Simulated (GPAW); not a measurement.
**Li2O: accuracy against cost in an optics calculation**

Numerical settings are varied one series at a time, to find where the response of Li2O stops changing and what that costs.

Main program and level: GPAW 26.7.0; DFT, PBE, plane-wave PAW (GPAW data sets), scalar-relativistic, RPA, optical limit.

## (1) The structure

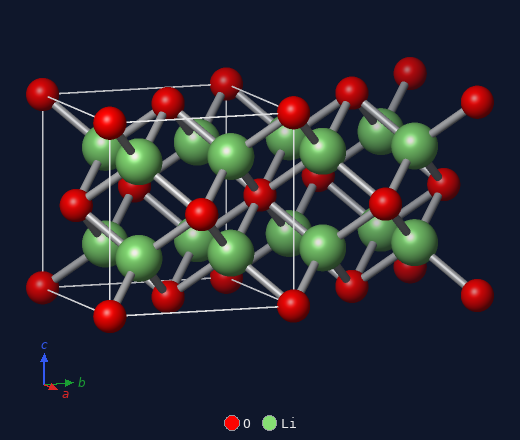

The cell as given, slightly off an axis (oxygen red, lithium green). 1×2×1 cells are drawn. This picture shows the conventional cell, with its axes. Some periodic images of atoms are drawn too.

Coordinates:

```
O Li
1.0
     0.00000    2.30500    2.30500
     2.30500    0.00000    2.30500
     2.30500    2.30500    0.00000
O Li
1 2
Direct
  0.00000 0.00000 0.00000
  0.75000 0.75000 0.75000
  0.25000 0.25000 0.25000
```

## (2) Ground state

The self-consistent density comes first; it also tells whether there is a gap, which decides the occupations and the need for a Drude term.

Contents of gs.py:

```python
from ase import Atoms
from ase.dft.bandgap import bandgap
from gpaw import GPAW, PW, FermiDirac

atoms = Atoms(['O', 'Li', 'Li'],
              cell=[[0.000000000000, 2.305000000000, 2.305000000000],
                    [2.305000000000, 0.000000000000, 2.305000000000],
                    [2.305000000000, 2.305000000000, 0.000000000000]],
              scaled_positions=[[0.000000000000, 0.000000000000, 0.000000000000],
                                [0.750000000000, 0.750000000000, 0.750000000000],
                                [0.250000000000, 0.250000000000, 0.250000000000]],
              pbc=[True, True, True])
atoms.calc = GPAW(mode=PW(500), xc='PBE', kpts={'size': (8, 8, 8), 'gamma': True},
                  occupations=FermiDirac(0.05), maxiter=150, txt='gs.txt')
print('energy (eV)', atoms.get_potential_energy())
print('Fermi level (eV)', atoms.calc.get_fermi_level())
print('valence electrons', atoms.calc.get_number_of_electrons())
print('gap (eV)', bandgap(atoms.calc, output=None)[0])
print('direct gap (eV)', bandgap(atoms.calc, direct=True, output=None)[0])
atoms.calc.write('gs.gpw')
```

On the command line:

```console
$ OMP_NUM_THREADS=1 python gs.py
```

Numbers of over 12 decimals in the logs are rounded to 6 here.

What it wrote:

```text
__  _  _
 | _ |_)|_||  |
 |__||  | ||/\| - 26.7.0

Versions:
  Python: 3.12.14
  ASE:    3.29.0
  Numpy:  2.5.5
  Scipy:  1.18.1
  Libxc:  7.0.0

Input parameters:
  mode=PW(ecut=500.0),
  kpts=MonkhorstPack(size=(8, 8, 8), gamma=True),
  maxiter=150,
  occupations=Occupations(name='fermi-dirac', width=0.05, fixmagmom=False),
  xc=XC(name='PBE')

Diagonalizing LCAO Hamiltonian
Converting LCAO to pw mode

[...]
|          7 |        13.380 |     0.000 |
|          8 |        20.570 |     0.000 |

Gap: 4.962 eV
Transition (v -> c):
  (s=0, k=0, n=3, [0.00, 0.00, 0.00]) -> (s=0, k=24, n=4, [0.50, 0.50, 0.00])
Direct/indirect transitions are different
Direct gap: 5.262 eV
Transition at: (s=0, k=0, n=3, [0.00, 0.00, 0.00])

--- standard output ---
energy (eV) -13.998815
Fermi level (eV) 3.077134
valence electrons 8.0
gap (eV) 4.962204
direct gap (eV) 5.262434
[key lines of the parts left out:]
Converged in 8 steps
Free energy:     -13.998815
dipole moment: (-12.961718, -12.961718, -12.961718)  # |e|*Ang
```

The job ended after 4 s (1 thread of Arm Neoverse V2, shared host; peak memory 0.13 GiB).

There is a gap, 4.96 eV on this mesh (points off the mesh can give less), so no carriers' term is needed.

## (3) Bands for the response

At the fixed density, many empty bands are solved on the mesh of the response, since the spectrum sums over them.

Contents of nscf.py:

```python
from ase.dft.bandgap import bandgap
from gpaw import GPAW, FermiDirac

calc = GPAW('gs.gpw').fixed_density(kpts={'size': (13, 13, 13), 'gamma': True}, nbands=32, convergence={'bands': 26},
                                    occupations=FermiDirac(0.001), txt='nscf.txt')
print('gap (eV)', bandgap(calc, output=None)[0])
print('direct gap (eV)', bandgap(calc, direct=True, output=None)[0])
print('top band over the Fermi level (eV)', min(calc.get_eigenvalues(kpt=k)[25] for k in range(len(calc.get_ibz_k_points()))) - calc.get_fermi_level())
calc.write('full.gpw', mode='all')
```

On the command line:

```console
$ OMP_NUM_THREADS=1 python nscf.py
```

What it wrote:

```text
Diagonalizing LCAO Hamiltonian
Converting LCAO to pw mode
convergence criteria:
- Maximum integral of absolute [eigenst]ate change: 4e-08 eV^2 / valence electron
maximum number of iterations: 150

SCF iterations
|iter     |      energy | eigst |  dens |
|iter:   1||             | +3.46 |       |
|iter:   2||             | +1.80 |       |
|iter:   3||             | -0.33 |       |
[...]
|iter:   7||             | -6.05 |       |
|iter:   8||             | -6.90 |       |
|iter:   9||             | -7.40c|       |
SCF steps: 9
  __  _  _
 | _ |_)|_||  |
 |__||  | ||/\| - 26.7.0

Versions:
  Python: 3.12.14
  ASE:    3.29.0
  Numpy:  2.5.5
  Scipy:  1.18.1
  Libxc:  7.0.0

Input parameters:
  mode=PW(ecut=500.0),
  convergence={'bands': 26},
  gpts=array([18, 18, 18]),
  kpts=MonkhorstPack(size=(13, 13, 13), gamma=True),
  maxiter=150,
  nbands=32,
  occupations=Occupations(name='fermi-dirac', width=0.001, fixmagmom=False),
  parallel={},
  xc=XC(name='PBE')

--- standard output ---
gap (eV) 5.011377
direct gap (eV) 5.262434
top band over the Fermi level (eV) 44.751691
```

Elapsed: 28 s, on 1 thread; peak memory 0.17 GiB.

## (4) Dielectric function, RPA

Transitions between filled and empty bands, summed over the zone, give the optical response, so mesh, band count and broadening shape it.

The induced potential is part of this response.

Contents of df.py:

```python
from gpaw.response.df import DielectricFunction

df = DielectricFunction('full.gpw', frequencies={'type': 'nonlinear', 'domega0': 0.03, 'omega2': 8},
                        ecut=60,
                        eta=0.15,
                        nbands=26,
                        txt='df.txt')
for direction in ['x']:
    df.get_dielectric_function(xc='RPA', direction=direction, filename=f'df_{direction}.csv')
```

On the command line:

```console
$ OMP_NUM_THREADS=1 python df.py
```

What it wrote:

```text
Using integrator: PointIntegrator
NonLinearFrequencyDescriptor(from 0.000 to 69.634 eV, 505 points)
Nonperiodic BCs:  [False False False]
Using integrator: PointIntegrator
NonLinearFrequencyDescriptor(from 0.000 to 69.634 eV, 505 points)
Nonperiodic BCs:  [False False False]

Calculating chi0 body with:
    Ground state adapter containing:
    Number of spins: 1
    Number of kpoints: 2197
    Number of irreducible kpoints: 84
    Number of completely occupied states: 4
    Number of partially occupied states: 4

    Linear response parametrization:
    q_c: [0.0, 0.0, 0.0]
[...]
Calculating chi0 optical extensions with:
    Ground state adapter containing:
    Number of spins: 1
    Number of kpoints: 2197
    Number of irreducible kpoints: 84
    Number of completely occupied states: 4
    Number of partially occupied states: 4

    Linear response parametrization:
    Number of frequency points: 505
    Planewave cutoff: 60.0
    Number of bands: 26
    Number of planewaves: 27
    Broadening (eta): 0.15
Integrating chi0 head and wings.

Symmetries of q_c:
    Direct symmetries (Uq -> q): 48
    Indirect symmetries (TUq -> q): 0
In total 48 allowed symmetries.

84 groups of equivalent kpoints. 96.176604% reduction.

Integral kind: spectral function wings
```

It took 4 s on 1 thread; peak memory 0.19 GiB.

The Im ε, E ∥ x has structure finer than the step of the table below, so its rows give means over 1 eV, whole bins alone (the curve runs from 0 to 15.0 eV). Peaks (eV: height): 7.3: 3.81, 8.6: 3.55, 13.2: 2.90.

Values under the direct gap are tails of Lorentzian lines. The Im ε, E ∥ x by photon energy; means over each step:

| photon energy (eV) | Im ε, E ∥ x |
| --- | --- |
| 1 | 0.00626 |
| 2 | 0.0140 |
| 3 | 0.0259 |
| 4 | 0.0508 |
| 5 | 0.206 |
| 6 | 1.06 |
| 7 | 3.17 |
| 8 | 3.17 |
| 9 | 2.36 |
| 10 | 0.540 |
| 11 | 1.67 |
| 12 | 1.90 |
| 13 | 2.59 |
| 14 | 2.33 |

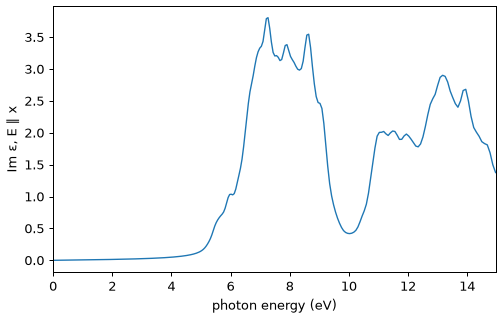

Im ε, E ∥ x, plotted against photon energy.

## (5) K-mesh of the sum at mesh points

A plain sum over mesh points converges slowly, because sharp features of the joint density of states are sampled at few places.

Edit df.py of step 4 so:

```diff
@@ -5,3 +5,3 @@
                         eta=0.15,
-                        nbands=26,
+                        nbands=19,
                         txt='df.txt')
```

Each run of this series follows a band step on its own mesh, and only the first axis is run.

| k-mesh of the sum at mesh points | electronic dielectric constant ε∞, mean over x, y and z (by symmetry where fewer were run) | against the last (%) | curve against the last (%) | time | memory (GiB) |
| --- | --- | --- | --- | --- | --- |
| 5×5×5 | 2.688 | +0.30 | 27.2 | 4.9 s | 0.18 |
| 7×7×7 | 2.679 | -0.04 | 11.9 | 7.1 s | 0.18 |
| 9×9×9 | 2.679 | -0.07 | 5.1 | 10 s | 0.18 |
| 13×13×13 | 2.68 | +0.00 | 0.0 | 32 s | 0.19 |

The curve's departure is the area between Im ε of a run and of the last, over the area under the last, as far as both reach. Times are for 1 thread of Arm Neoverse V2, shared host, the bands' step included.

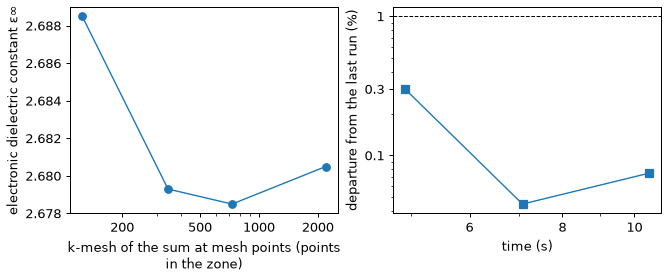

The result against the k-mesh of the sum at mesh points, and its departure from the last run against time; the dashed line marks 1 %.

The Im ε has structure finer than the step of the table below, so its rows give means over 0.5 eV, whole bins alone (the curve runs from 0 to 15.0 eV). Peaks (eV: height): 5×5×5 6.60: 4.67, 7.67: 4.96, 8.58: 3.58, 11.25: 2.72, 12.67: 3.86, 13.60: 3.18, 14.59: 3.20; 9×9×9 7.50: 3.79, 8.58: 3.52, 11.56: 2.27, 13.43: 2.90; 13×13×13 7.27: 3.81, 8.64: 3.55, 13.17: 2.90.

The runs together. Im ε against photon energy; means over each step:

| photon energy (eV) | 5×5×5 | 9×9×9 | 13×13×13 |
| --- | --- | --- | --- |
| 0.5 | 0.00310 | 0.00303 | 0.00303 |
| 1.0 | 0.00636 | 0.00622 | 0.00621 |
| 1.5 | 0.00999 | 0.00975 | 0.00975 |
| 2.0 | 0.0142 | 0.0139 | 0.0139 |
| 2.5 | 0.0195 | 0.0189 | 0.0189 |
| 3.0 | 0.0265 | 0.0256 | 0.0256 |
| 3.5 | 0.0367 | 0.0349 | 0.0349 |
| 4.0 | 0.0533 | 0.0494 | 0.0494 |
| 4.5 | 0.0899 | 0.0765 | 0.0761 |
| 5.0 | 0.328 | 0.169 | 0.160 |
| 5.5 | 0.449 | 0.538 | 0.543 |
| 6.0 | 0.677 | 0.981 | 1.000 |
| 6.5 | 3.49 | 2.06 | 2.05 |
| 7.0 | 1.96 | 3.30 | 3.35 |
| 7.5 | 3.74 | 3.46 | 3.33 |
| 8.0 | 2.96 | 3.10 | 3.21 |
| 8.5 | 3.17 | 3.20 | 3.23 |
| 9.0 | 2.79 | 2.49 | 2.43 |
| 9.5 | 1.00 | 0.927 | 0.920 |
| 10.0 | 0.330 | 0.436 | 0.445 |
| 10.5 | 0.505 | 0.852 | 0.801 |
| 11.0 | 2.12 | 1.82 | 1.86 |
| 11.5 | 1.68 | 2.03 | 1.98 |
| 12.0 | 1.80 | 1.80 | 1.91 |
| 12.5 | 2.86 | 2.08 | 2.00 |
| 13.0 | 2.22 | 2.61 | 2.72 |
| 13.5 | 2.58 | 2.71 | 2.60 |
| 14.0 | 1.94 | 2.42 | 2.45 |
| 14.5 | 2.52 | 1.94 | 1.89 |

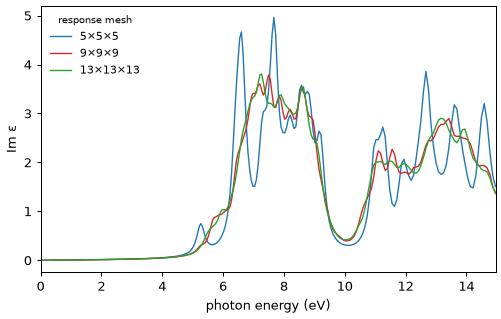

Im ε against photon energy.

Even the cheapest run, 5×5×5, lies within 1 % of the last. The curve still moves by 5 % between the last two runs.

## (6) Number of bands

Each empty band adds transitions at higher energy and a little to the static response.

Edit df.py of step 5 so:

```diff
@@ -5,3 +5,3 @@
                         eta=0.15,
-                        nbands=19,
+                        nbands=6,
                         txt='df.txt')
```

The other runs of the series differ from it in this setting alone.

| number of bands | electronic dielectric constant ε∞, mean over x, y and z (by symmetry where fewer were run) | against the last (%) | time | memory (GiB) |
| --- | --- | --- | --- | --- |
| 6 bands | 2.215 | -17.36 | 30 s | 0.18 |
| 7 bands | 2.369 | -11.62 | 30 s | 0.18 |
| 11 bands | 2.644 | -1.36 | 30 s | 0.18 |
| 17 bands | 2.677 | -0.13 | 31 s | 0.18 |
| 26 bands | 2.68 | +0.00 | 32 s | 0.19 |

Times are for 1 thread of Arm Neoverse V2, shared host, the bands' step included.

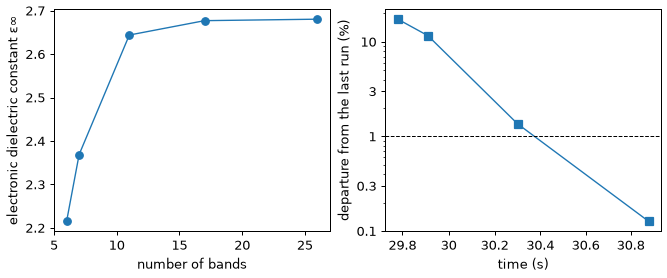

The result against the number of bands, and its departure from the last run against time; the dashed line marks 1 %.

The runs together. Im ε against photon energy; read off at these points:

| photon energy (eV) | 6 bands | 11 bands | 26 bands |
| --- | --- | --- | --- |
| 0.0 | 0 | 0 | 0 |
| 0.5 | 0.00283 | 0.00305 | 0.00302 |
| 1.0 | 0.00582 | 0.00626 | 0.00620 |
| 1.5 | 0.00916 | 0.00981 | 0.00972 |
| 2.0 | 0.0131 | 0.0139 | 0.0138 |
| 2.5 | 0.0179 | 0.0190 | 0.0189 |
| 3.0 | 0.0243 | 0.0257 | 0.0255 |
| 3.5 | 0.0333 | 0.0349 | 0.0347 |
| 4.0 | 0.0473 | 0.0492 | 0.0489 |
| 4.5 | 0.0727 | 0.0750 | 0.0747 |
| 5.0 | 0.142 | 0.146 | 0.146 |
| 5.5 | 0.561 | 0.573 | 0.575 |

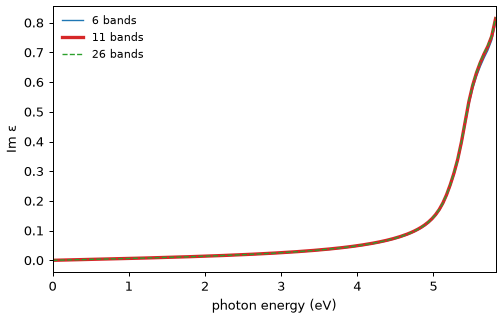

Im ε against photon energy.

From 17 bands on, the result stays within 1 % of the last run, at 97 % of its time.

## (7) Local-field cutoff

This series holds local fields. The dielectric matrix grows with this cutoff, and its cost grows faster.

Contents of df.py:

```python
from gpaw.response.df import DielectricFunction

df = DielectricFunction('full.gpw', frequencies={'type': 'nonlinear', 'domega0': 0.03, 'omega2': 8},
                        ecut=10,
                        eta=0.15,
                        nbands=26,
                        txt='df.txt')
for direction in ['x']:
    df.get_dielectric_function(xc='RPA', direction=direction, filename=f'df_{direction}.csv')
```

The other runs of the series differ from it in this setting alone.

| local-field cutoff | electronic dielectric constant ε∞, mean over x, y and z (by symmetry where fewer were run) | against the last (%) | main peak (eV) | curve against the last (%) | time | memory (GiB) |
| --- | --- | --- | --- | --- | --- | --- |
| 10 eV | 2.891 | +9.34 | 7.22 | 19.3 | 32 s | 0.17 |
| 20 eV | 2.891 | +9.34 | 7.22 | 19.3 | 32 s | 0.17 |
| 40 eV | 2.687 | +1.60 | 7.23 | 5.7 | 32 s | 0.17 |
| 60 eV | 2.68 | +1.37 | 7.24 | 4.5 | 32 s | 0.19 |
| 100 eV | 2.656 | +0.44 | 7.26 | 1.2 | 32 s | 0.25 |
| 150 eV | 2.644 | +0.00 | 7.26 | 0.0 | 34 s | 0.46 |

Times are for 1 thread of Arm Neoverse V2, shared host, the bands' step included.

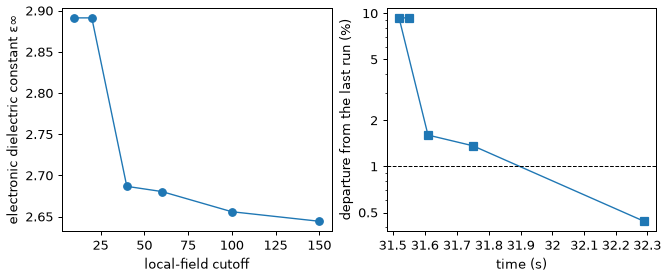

The result against the local-field cutoff, and its departure from the last run against time; the dashed line marks 1 %.

The Im ε has structure finer than the step of the table below, so its rows give means over 1 eV, whole bins alone (the curve runs from 0 to 15.0 eV). Peaks (eV: height): 10 eV 7.2: 4.52, 13.1: 3.80; 60 eV 7.3: 3.81, 8.6: 3.55, 13.2: 2.90; 150 eV 7.3: 3.63, 8.6: 3.60, 13.2: 2.99.

The runs together. Table of Im ε by photon energy; means over each step:

| photon energy (eV) | 10 eV | 60 eV | 150 eV |
| --- | --- | --- | --- |
| 1 | 0.00719 | 0.00626 | 0.00593 |
| 2 | 0.0161 | 0.0140 | 0.0132 |
| 3 | 0.0298 | 0.0259 | 0.0243 |
| 4 | 0.0584 | 0.0508 | 0.0470 |
| 5 | 0.230 | 0.206 | 0.181 |
| 6 | 1.23 | 1.06 | 0.912 |
| 7 | 3.83 | 3.17 | 2.93 |
| 8 | 3.61 | 3.17 | 3.16 |
| 9 | 2.28 | 2.36 | 2.40 |
| 10 | 0.559 | 0.540 | 0.519 |
| 11 | 1.99 | 1.67 | 1.55 |
| 12 | 2.43 | 1.90 | 2.01 |
| 13 | 3.44 | 2.59 | 2.68 |
| 14 | 2.45 | 2.33 | 2.37 |

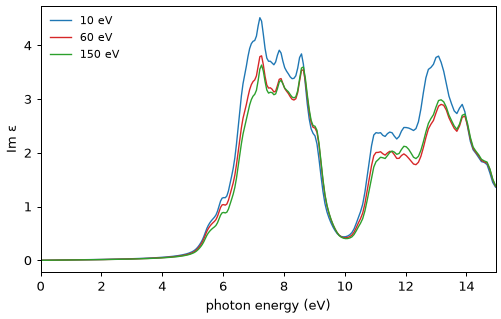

Im ε, plotted against photon energy.

From 100 eV on, the result stays within 1 % of the last run, at 94 % of its time. The whole curve is within 5 % from 60 eV on. The first 2 runs hold no local fields at all, since the cutoff lies under the shortest reciprocal vector.

## (8) Outcome

```yaml
k_mesh_of_the_sum_at_mesh_points: 5×5×5 (2.688, 4.9 s)
number_of_bands: 17 bands (2.677, 31 s)
local_field_cutoff: 100 eV (2.656, 32 s)
```

**Reading.** Settings that hold the static response within 1 %: number of bands: 17 bands; local-field cutoff: 100 eV; k-mesh of the sum at mesh points: 5×5×5. The static response is most sensitive to the number of bands, where the cheapest run is off by 17.4 %. For the whole curve within 5 %: local-field cutoff: 60 eV. Converging each setting alone doesn't prove that they hold together. Convergence concerns the numerics only. Excitons and phonon-assisted transitions are missing; PBE gaps are as a rule too small, which pulls the onset down and ε∞ up. The sum runs over mesh points, so small or evenly spaced maxima can still be ripples of the mesh. In this version of GPAW the matrix elements of the optical limit are incomplete, which can lower ε − 1 by up to a tenth where first-row anions or d states rule, and shift it by more in d metals.

[Machine, clock and banner lines and Python warnings are left out of the logs.]

[Logs are printed without paths, hosts, clocks, repeated set-up lines and the standing remarks that a program may print on its own settings, such as how far it seeks lower states.]

[Hosts, paths, dates, database ids (printed as entryN), source tags and the programs' standing remarks are cut or masked in the printed files.]
